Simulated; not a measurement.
## Geometry relaxation of ThOs2B2

- system: ThOs2B2 (10 atoms in the cell)
- method: DFT PBEsol, scalar-relativistic, plane waves, PAW, no spin polarisation

The structure derives from a Materials Project entry. It belongs to a series of runs on one base structure; here: volume 14.877 Å³/atom.

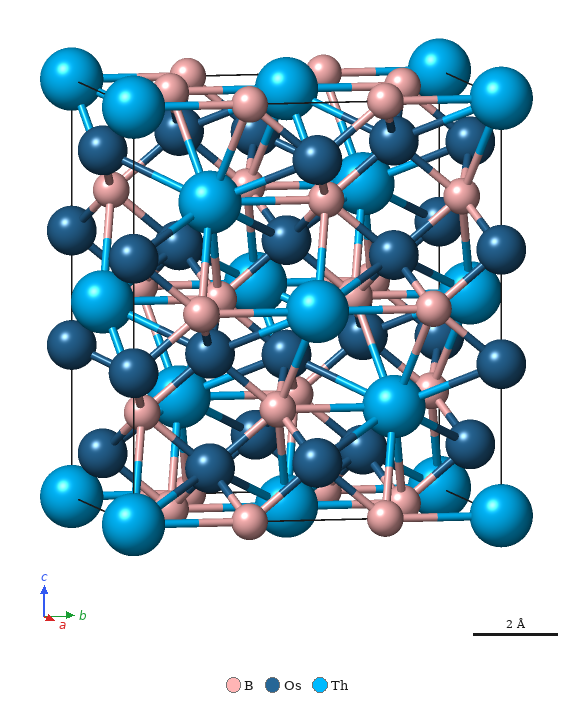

Fig. 1: The structure as given in the input (ball-and-stick view of the cell 4 times as large as that of the calculation, set on its symmetry axes, seen slightly off an axis).

Summary

```csv
quantity,value
outcome,converged
space group (tolerance 0.01 Å),Fddd (70)
electrons treated,100
free energy,−71731.9858 eV
Fermi energy,18.091 eV
gap on the k-point mesh,none (metallic)
pressure,−0.01 GPa
final volume,148.77 Å³
largest force (length of the vector) at the end,0.006 eV/Å
final cell,"a = 6.749 Å, b = 5.998 Å, c = 5.581 Å, α = 71.20°, β = 57.27°, γ = 51.52°"
hardware,"8 threads of Arm Neoverse V2, 24 GiB of memory available, shared host"
wall time,6 s (CPU time 44 s)
peak memory,0.97 GiB
```

Remarks

Spin–orbit coupling is left out, which matters for Os and Th.

Input
```yaml
crystal:
  lattice:
    - [0.0, 4.5128376873, 5.0188125603]
    - [3.2842241845, 0.0, 5.0188125603]
    - [3.2842241845, 4.5128376873, 0.0]
  atoms:
    - { symbol: B, position: [0.3154491827, 0.6845508173, 0.3154491827] }
    - { symbol: B, position: [0.6845508173, 0.3154491827, 0.6845508173] }
    - { symbol: B, position: [0.5654491827, 0.9345508173, 0.5654491827] }
    - { symbol: B, position: [0.9345508173, 0.5654491827, 0.9345508173] }
    - { symbol: Os, position: [0.6370348735, 0.6370348735, 0.3629651265] }
    - { symbol: Os, position: [0.3629651265, 0.3629651265, 0.6370348735] }
    - { symbol: Os, position: [0.6129651265, 0.6129651265, 0.8870348735] }
    - { symbol: Os, position: [0.8870348735, 0.8870348735, 0.6129651265] }
    - { symbol: Th, position: [0.0, 0.0, 0.0] }
    - { symbol: Th, position: [0.25, 0.25, 0.25] }
basis:
  ecutwfc: 420
  ecutrho_ratio: 4
kpoints:
  mp_grid: { grid: [6, 6, 6] }
hamiltonian:
  xc: pbesol
scf:
  occupations: { method: gaussian, width: 0.05 }
output:
  forces: true
  stress: true
  eigenvalues: true
relax:
  f_tol: 0.01
  max_steps: 40
  cell: { stress_tol: 0.1, fix: [volume] }
```

Command:
```bash
dft run input.yaml --threads 8 --pin off --max-ram 12288MiB --backend cpu --events-out ev --progress --plain --runs-dir out
```

What the program printed
```
Engine: dft, aarch64-unknown-linux-gnu
Pseudopotentials: kind: paw
Pseudopotential: B, paw, valence charge 3, recommended cutoff 420 eV (normal), B.paw
Pseudopotential: Os, paw, valence charge 16, recommended cutoff 420 eV (normal), Os.paw
Pseudopotential: Th, paw, valence charge 12, recommended cutoff 420 eV (normal), Th.paw
Functional definition: PBEsol
  exchange = pbesol_x
  correlation = pbesol_c
Crystal: 10 atoms, lattice volume = 148.769 Å³
Basis set: ecut = 420 eV, 2905 PW (Γ), exchange–correlation on 96×90×80 points (8 copies of the dense FFT grid, shifted against one another)
Bands: 60, of which v1, the nominal top of the filled ones, is band 50 counted from 1 (49 counted from 0)
Symmetry: 8 space group operations
Space group: Fddd (ITA 70), of the structure as read, at distance tolerance 5.3e-5 Å
k-points: 46 of 216
Non-local potential: B, projectors of the file, l = 0: 2, l = 1: 2, l = 2: 1
Non-local potential: Os, projectors of the file, l = 0: 3, l = 1: 2, l = 2: 2, l = 3: 1
Non-local potential: Th, projectors of the file, l = 0: 3, l = 1: 2, l = 2: 2, l = 3: 3
PAW form: soft (Blöchl's): semilocal exchange-correlation on the pseudo side does not see the compensation charge
PAW frozen core: B, regenerated for the run's functional, and the local potential with it (the file was generated under x = pbe(κ = 0.804, μ = 0.2195149727645171), c = pbe(β = 0.06672455060314922))
PAW frozen core: Os, regenerated for the run's functional, and the local potential with it (the file was generated under x = pbe(κ = 0.804, μ = 0.2195149727645171), c = pbe(β = 0.06672455060314922))
PAW frozen core: Th, regenerated for the run's functional, and the local potential with it (the file was generated under x = pbe(κ = 0.804, μ = 0.2195149727645171), c = pbe(β = 0.06672455060314922))
PAW one-centre angular grid: B, 110 points (default); XC on 64 Gauss nodes
PAW one-centre angular grid: Os, 590 points (default); XC on 64 Gauss nodes
PAW one-centre angular grid: Th, 590 points (default); XC on 64 Gauss nodes
Initial density: superposition of atomic densities (neutral atoms: chi_scale 0, normalization atom), corrected by the library's trained network
Initial wavefunctions: pseudopotential atomic-orbital guess
Functional: x = pbesol(κ = 0.804, μ = 0.12345679012345678), c = pbesol(β = 0.046)
SCF iter   1: F=—  HF=-71731.999202 eV  |F-HF|=—  |Δ(HF+E_count)|=         —  Δρ=6.86e-3  dr2=6.65e-2  ethr=1.77e-3  ⟨swp⟩=5.6  Hψ=10263  notcnv=0  defer=7
preconditioner: auto → Kerker (q_TF=auto, 2.554 Å⁻¹)  [metal: Δε(μ)=0.030 eV  Ē_g=8.075 eV  σ=0.050 eV  W_gap=0.32  n_scr=44 (ndim 8)  ℏωp=24.4 eV  f_vac=0.000  D(μ)=2.30/eV (n_scr^D=12)]
SCF iter   2: F=—  HF=-71731.988282 eV  |F-HF|=—  |Δ(HF+E_count)|=   1.09e-2  Δρ=3.46e-3  dr2=1.50e-2  ethr=6.65e-5  ⟨swp⟩=2.1  Hψ=4472  notcnv=0  defer=196
SCF iter   3: F=—  HF=-71731.985807 eV  |F-HF|=—  |Δ(HF+E_count)|=   2.47e-3  Δρ=9.93e-4  dr2=1.47e-3  ethr=1.50e-5  ⟨swp⟩=2.0  Hψ=3921  notcnv=0  defer=196
SCF iter   4: F=—  HF=-71731.985601 eV  |F-HF|=—  |Δ(HF+E_count)|=   2.06e-4  Δρ=2.99e-4  dr2=1.30e-4  ethr=1.47e-6  ⟨swp⟩=2.0  Hψ=3681  notcnv=0  defer=196
SCF iter   5: F=—  HF=-71731.985586 eV  |F-HF|=—  |Δ(HF+E_count)|=   1.46e-5  Δρ=6.14e-5  dr2=6.38e-6  ethr=1.30e-7  ⟨swp⟩=2.5  Hψ=3851  notcnv=0  defer=196
SCF iter   6: F=—  HF=-71731.985825 eV  |F-HF|=—  |Δ(HF+E_count)|=   2.38e-4  Δρ=1.21e-5  dr2=3.27e-7  ethr=6.38e-9  ⟨swp⟩=2.0  Hψ=3790  notcnv=0  defer=196
SCF iter   7: F=-71731.985825 eV  HF=-71731.985825 eV  |F-HF|=2.90e-9  |Δ(HF+E_count)|=   4.97e-8  Δρ=2.43e-6  dr2=9.76e-9  ethr=1.00e-10  ⟨swp⟩=13.1  Hψ=11880  notcnv=0
SCF 1 converged in 7 iterations: F = -71731.985825 eV  dr2 = 9.76e-9
  greatest PAW one-centre occupation: 1.000 electrons in one spin orbital (limit 2), on the Os atom at site 7 (counted from 0), in its partial waves of l = 0
relax step   1: F+E_penalty+E_count = -71731.98582471 eV  Δ(F+E_penalty+E_count) = +0.000e0 eV  max|allowed force component| = 5.575e-3 eV/Å  Δτ_max = 0.0000 Å  P = -0.014 GPa  Ω = 148.769 Å³  fix = [volume]  reactions: volume -0.014 GPa  (7 SCF iters, dr2 threshold 1.00e-7 eV, accepted)
Initial density: handed on by an earlier stage of this run
Initial wavefunctions: pseudopotential atomic-orbital guess (no wavefunctions were taken with the density)
iter 1 solved again at ethr=6.69e-8 eV; its pass at ethr=3.10e-3 eV (dr2=6.69e-5 eV) is discarded
SCF iter   1: F=—  HF=-71731.985596 eV  |F-HF|=—  |Δ(HF+E_count)|=         —  Δρ=2.48e-6  dr2=1.04e-8  ethr=6.69e-8  ⟨swp⟩=4.1  Hψ=18152  notcnv=0
eigensolver tolerance schedule: the retry pair's looser diagonalisation over-reported the residual by 6427.37 of it (diagonalisation noise at 0.16 of the residual, at the tolerance the schedule requests for it); recorded, not acted on — ethr = c·dr2/N_el stays at c = 1.0e-1
preconditioner: auto → Kerker (q_TF=auto, 2.554 Å⁻¹)  [metal: Δε(μ)=0.027 eV  Ē_g=8.106 eV  σ=0.050 eV  W_gap=0.29  n_scr=44 (ndim 8)  ℏωp=24.4 eV  f_vac=0.000  D(μ)=2.39/eV (n_scr^D=12)]
SCF iter   2: F=—  HF=-71731.985825 eV  |F-HF|=—  |Δ(HF+E_count)|=   2.29e-4  Δρ=1.65e-6  dr2=4.53e-9  ethr=1.04e-11  ⟨swp⟩=3.2  Hψ=6845  notcnv=0
SCF iter   3: F=—  HF=-71731.985825 eV  |F-HF|=—  |Δ(HF+E_count)|=  5.53e-10  Δρ=7.11e-7  dr2=1.44e-9  ethr=4.53e-12  ⟨swp⟩=2.0  Hψ=3829  notcnv=0
SCF iter   4: F=-71731.985825 eV  HF=-71731.985825 eV  |F-HF|=7.28e-11  |Δ(HF+E_count)|=  2.04e-10  Δρ=2.34e-7  dr2=9.72e-11  ethr=1.00e-12  ⟨swp⟩=6.1  Hψ=10295  notcnv=0
SCF 2 converged in 4 iterations: F = -71731.985825 eV  dr2 = 9.72e-11
relax step   2: F+E_penalty+E_count = -71731.98582471 eV  Δ(F+E_penalty+E_count) = -1.615e-9 eV  max|allowed force component| = 5.563e-3 eV/Å  Δτ_max = 0.0000 Å  P = -0.014 GPa  Ω = 148.769 Å³  fix = [volume]  reactions: volume -0.014 GPa  stress off target by 5.35e-2 GPa on what of the cell is left free  SCF on the basis re-selected at this cell (its energy is not comparable with the rows above)  (4 SCF iters)
```

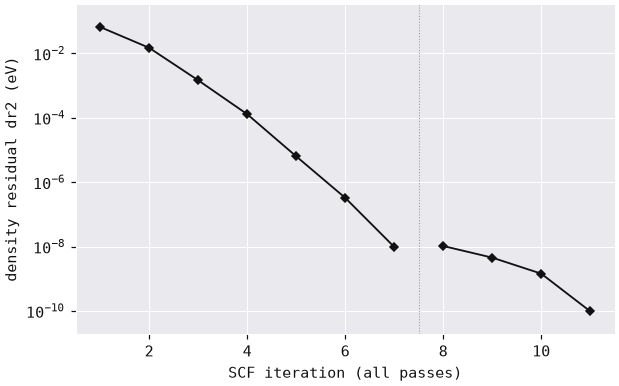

Fig. 2: Convergence of the self-consistent field: density residual dr2 against the SCF iteration. The dotted lines part the SCF passes of the relaxation: geometry steps, rejected trials and re-solves on a re-selected basis. The passes take 7 and 4 iterations.

```
basis re-selected at this cell: Δ(F+E_penalty+E_count) = -1.615e-9 eV, ΔP = +0.000 GPa vs the last step (what re-selecting the basis moved, of the pressure what is left beyond the Pulay correction that the steps carried, after the strain that the cell walked since its last selection, with what the two solves' SCF thresholds leave and, on support functions, any second-order correction that the steps lacked; it is no measure of the basis error at this ecutwfc). This SCF's stress stands 5.35e-2 GPa from its target on what of the cell is left free (relax.cell.stress_tol is 1.00e-1 GPa) and its largest allowed force component is 5.56e-3 eV/Å (relax.f_tol is 1.00e-2 eV/Å): within both
SCF converged after 4 iterations
Free energy (F): -71731.985825 eV
Harris-Foulkes:  -71731.985825 eV  (|F-HF|=7.28e-11)
Internal energy: -71731.982839 eV  (E = F + TS)
E sigma→0 (E₀):  -71731.984332 eV
Entropy (-TS):   -0.002986 eV (-0.299 meV/atom)
Fermi energy:    18.091252 eV
--- Per-component energies (eV) ---
  E_band       = -533.298633
  E_kinetic    = 2901.121513
  E_local      = -6224.995859  (includes V_loc(G=0)·N_el)
  E_nonlocal   = 377.216777
  E_hartree    = 2509.502029
  E_xc         = -1964.031137
  E_vxc        = -1647.215753  (∫ρ·V_xc dr)
  E_paw        = -59572.281694  (= ΣΔE_a)
  E_vpaw       = -958.429691  (= ΣTr[D̂ρ^β])
  E_aug_tail   = -0.000309  (compensation charges beyond the density's cutoff)
  E_ewald      = -9759.839392
  E_core_change = 1.325233  (= ΣΔE_core)
  E_smearing   = -0.002986  (= −TS)
  E_closure    = -0.000000  (closes the sum)
  Σ components = -71731.985825   (vs F -71731.985825, Δ=0.00e0)
--- Forces (eV/Å), atoms counted from 1 ---
  atom   1  B      0.00000000     0.00452181     0.00000000
  atom   2  B      0.00000000    -0.00452181     0.00000000
  atom   3  B      0.00000000     0.00452181    -0.00000000
  atom   4  B      0.00000000    -0.00452181    -0.00000000
  atom   5  Os     0.00000000     0.00000000     0.00556335
  atom   6  Os     0.00000000    -0.00000000    -0.00556335
  atom   7  Os     0.00000000     0.00000000    -0.00556335
  atom   8  Os     0.00000000     0.00000000     0.00556335
  atom   9  Th    -0.00000000     0.00000000     0.00000000
  atom  10  Th     0.00000000     0.00000000     0.00000000
  max |Σ_I F_I| component: 1.39e-17 eV/Å
--- Stress (GPa, compression-positive) ---
       -0.023216       0.000000       0.000000
        0.000000      -0.058565       0.000000
        0.000000       0.000000       0.039352
  P = ⅓ Tr σ = -0.0141 GPa (-0.141 kbar)
--- Band table (eV; the first three rows and the last of 46) ---
  k-point 0: bands = ["-67.6672", "-67.6528", "-67.6444", "-67.6308", "-27.5132", "-27.5071", "-27.2965", "-27.2383", "-27.1375", "-27.1216", "-27.0233", "-27.0078", "-27.0055", "-26.9997", "-26.9912", "-26.9861", "-21.1914", "-21.1037", "0.3908", "0.4539", "0.6888", "0.8693", "0.9294", "1.0859", "7.3290", "10.0205", "10.1852", "10.8818", "11.0305", "12.3538", "12.6688", "12.9238", "13.2315", "14.2206", "14.3522", "14.5487", "14.6228", "14.8140", "15.1765", "15.3508", "15.4779", "15.7054", "15.9338", "16.1758", "16.5577", "16.7300", "16.8349", "17.1430", "17.6654", "17.8252", "17.8640", "18.3592", "19.1198", "19.3074", "19.7233", "20.2112", "20.2122", "20.3286", "20.6408", "20.7651"]
  k-point 1: bands = ["-67.6663", "-67.6526", "-67.6446", "-67.6317", "-27.5104", "-27.4825", "-27.2932", "-27.2417", "-27.1484", "-27.1266", "-27.0219", "-27.0122", "-27.0092", "-27.0010", "-26.9945", "-26.9885", "-21.1856", "-21.1072", "0.3959", "0.4392", "0.6523", "0.8564", "0.9346", "1.0964", "7.6029", "9.8955", "10.2123", "10.7770", "11.1732", "12.4999", "12.7069", "12.9340", "13.2037", "14.0347", "14.2533", "14.4890", "14.5365", "14.7479", "14.9619", "15.3978", "15.6069", "15.7559", "15.8701", "16.2056", "16.3599", "16.5889", "16.9564", "17.1058", "17.4937", "17.5957", "18.1609", "18.7229", "19.0862", "19.2827", "19.6862", "20.2291", "20.3132", "20.3744", "20.6009", "20.6179"]
  k-point 2: bands = ["-67.6644", "-67.6523", "-67.6450", "-67.6334", "-27.5103", "-27.4083", "-27.2851", "-27.2516", "-27.2020", "-27.1297", "-27.0223", "-27.0184", "-27.0143", "-27.0037", "-26.9975", "-26.9917", "-21.1722", "-21.1161", "0.3596", "0.4304", "0.5765", "0.8756", "0.9568", "1.0986", "8.2624", "9.6646", "10.1775", "10.4586", "11.7129", "12.5421", "12.9006", "13.1145", "13.2505", "13.6312", "13.9323", "14.1247", "14.3327", "14.6667", "14.8699", "15.2275", "15.3810", "15.7366", "15.9549", "16.1367", "16.3312", "16.6297", "16.9140", "17.0172", "17.2735", "17.7770", "18.6608", "18.9336", "18.9857", "19.4231", "19.8743", "20.0556", "20.1646", "20.3068", "20.4591", "20.6603"]
  k-point 45: bands = ["-67.6620", "-67.6620", "-67.6356", "-67.6356", "-27.5103", "-27.5103", "-27.2679", "-27.2679", "-27.1299", "-27.1299", "-27.0070", "-27.0070", "-27.0064", "-27.0064", "-26.9926", "-26.9926", "-21.1474", "-21.1474", "0.4663", "0.4663", "0.6963", "0.6963", "1.0164", "1.0164", "8.7531", "8.7531", "10.4016", "10.4016", "11.9042", "11.9042", "12.1435", "12.1435", "14.0772", "14.0772", "14.2791", "14.2791", "14.7024", "14.7024", "15.4656", "15.4656", "15.5281", "15.5281", "15.8890", "15.8890", "16.8959", "16.8959", "16.9273", "16.9273", "17.6474", "17.6474", "17.7857", "17.7857", "19.2051", "19.2051", "20.2232", "20.2232", "20.4726", "20.4726", "20.6520", "20.6520"]
--- Relaxed structure (1 steps of the walk, 1 accepted, 1 SCFs on fresh bases) ---
  F+E_penalty+E_count = -71731.98582471 eV   max|allowed force component| = 5.563e-3 eV/Å   (the final SCF, on the basis selected at the relaxed cell)
  cell:  # Å, volume = 148.7694 Å³
    - [0.0, 4.5128376873, 5.0188125603]
    - [3.2842241845, 0.0, 5.0188125603]
    - [3.2842241845, 4.5128376873, 0.0]
  atoms:
    - { symbol: B, position: [0.3154491827, 0.6845508173, 0.3154491827] }
    - { symbol: B, position: [0.6845508173, 0.3154491827, 0.6845508172999999] }
    - { symbol: B, position: [0.5654491827, 0.9345508173, 0.5654491827000001] }
    - { symbol: B, position: [0.9345508173, 0.5654491827, 0.9345508172999999] }
    - { symbol: Os, position: [0.6370348735, 0.6370348735, 0.3629651265] }
    - { symbol: Os, position: [0.3629651265, 0.3629651265, 0.6370348735] }
    - { symbol: Os, position: [0.6129651265000001, 0.6129651264999999, 0.8870348735] }
    - { symbol: Os, position: [0.8870348735000002, 0.8870348735, 0.6129651264999999] }
    - { symbol: Th, position: [0.0, 0.0, 0.0] }
    - { symbol: Th, position: [0.25, 0.25, 0.25] }
```

Trajectory as extended XYZ (Å, eV, eV/Å), 2 frames, from step=1 to step=2
```
10
Lattice="0.0000 4.5128 5.0188 3.2842 0.0000 5.0188 3.2842 4.5128 0.0000" Properties=species:S:1:pos:R:3:forces:R:3 step=1 energy=-71731.98582 pressure_GPa=-0.01
B     3.2842    2.8471    5.0188    0.0000   0.0045   0.0000
B     3.2842    6.1785    5.0188    0.0000  -0.0045   0.0000
B     4.9263    5.1036    7.5282    0.0000   0.0045   0.0000
B     4.9263    8.4350    7.5282    0.0000  -0.0045   0.0000
Os    3.2842    4.5128    6.3943    0.0000   0.0000   0.0056
Os    3.2842    4.5128    3.6433    0.0000   0.0000  -0.0056
Os    4.9263    6.7693    6.1527    0.0000   0.0000  -0.0056
Os    4.9263    6.7693    8.9037    0.0000   0.0000   0.0056
Th    0.0000    0.0000    0.0000    0.0000   0.0000   0.0000
Th    1.6421    2.2564    2.5094    0.0000   0.0000   0.0000
10
Lattice="0.0000 4.5128 5.0188 3.2842 0.0000 5.0188 3.2842 4.5128 0.0000" Properties=species:S:1:pos:R:3:forces:R:3 step=2 energy=-71731.98582 pressure_GPa=-0.01
B     3.2842    2.8471    5.0188    0.0000   0.0045   0.0000
B     3.2842    6.1785    5.0188    0.0000  -0.0045   0.0000
B     4.9263    5.1036    7.5282    0.0000   0.0045   0.0000
B     4.9263    8.4350    7.5282    0.0000  -0.0045   0.0000
Os    3.2842    4.5128    6.3943    0.0000   0.0000   0.0056
Os    3.2842    4.5128    3.6433    0.0000   0.0000  -0.0056
Os    4.9263    6.7693    6.1527    0.0000   0.0000  -0.0056
Os    4.9263    6.7693    8.9037    0.0000   0.0000   0.0056
Th    0.0000    0.0000    0.0000    0.0000   0.0000   0.0000
Th    1.6421    2.2564    2.5094    0.0000   0.0000   0.0000
```

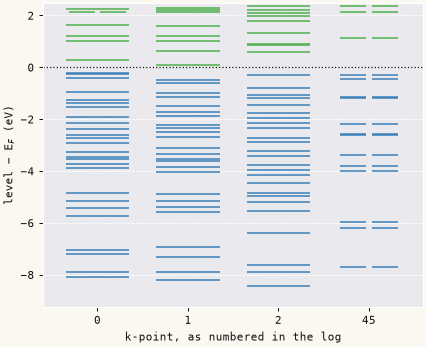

Fig. 3: Kohn–Sham levels near the Fermi level (dotted) at the few k-points that the log prints; levels within 0.02 eV of each other stand side by side. The system is metallic on the full mesh.
